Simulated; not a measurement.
# AgCrSe₂: exchange against distance

AgCrSe₂, trigonal, space group R3m (No. 160), a = 3.682 Å and c = 21.230 Å. The couplings belong to the ferromagnetic state, computed with PBE+U (a plane-wave cutoff of 420 eV and 8 × 8 × 8 k-points), with U = 3.5 eV on Cr d; the moments are 3.09 μB on Cr, counted near the atoms alone. They come from small turns of the moments, whose directions were held while everything else could respond. J is defined by E = −Σ J(ij) e(i)·e(j), with unit vectors along the moments and each pair counted twice, so positive values favour parallel moments.

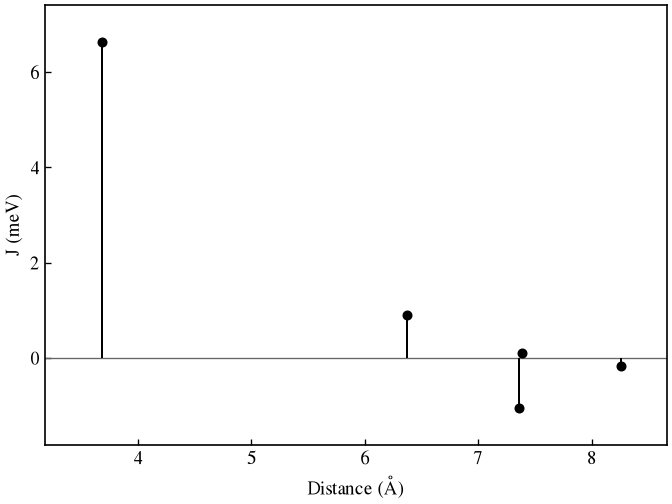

The couplings that matter, and how the neighbours point in this state:

```
distance (Å)  parallel neighbours  antiparallel neighbours  J (meV)
        3.68                    6                        0     6.64
        6.38                    6                        0     0.89
        7.36                    6                        0    −1.05
        7.39                    6                        0     0.11
        8.26                    6                        0    −0.18
```

**Which pairs couple most strongly, and how do they want to align?** The strongest coupling, 6.64 meV, joins Cr–Cr pairs 3.68 Å apart (6 neighbours) and favours parallel moments.

**Add up the couplings of one atom, with a plus sign for parallel and a minus sign for antiparallel neighbours. Which ordering temperature does mean-field theory give?** The sum is 38.5 meV. Mean-field theory for classical spins gives T = 2 × 38.5 meV / (3 k_B) = 298 K. Couplings too weak for the table change this by about two percent, and fluctuations bring the real transition of such a model lower.

As a check, another collinear order lies 56.6 meV a magnetic atom higher in a self-consistent run, and 59.2 meV by the couplings. The real crystal takes a spiral order below about 32 K (arXiv:2109.02582); these couplings favour a collinear order instead.

Measured cost of the runs behind these results (PBE+U, spin-polarised, CrAgSe2, cutoff 420 eV), all on 4 threads of AMD EPYC 9R45 (Zen 5), shared host:

| run | atoms | k-mesh | wall time |
| --- | --- | --- | --- |
| SCF | 8 | 8×8×4 | 13 s |
| SCF, exchange couplings and bands, from a saved state | 4 | 8×8×8 | 3.9 min |

Each time is that of one step. Some steps read the files of earlier runs, which need not all be listed here.
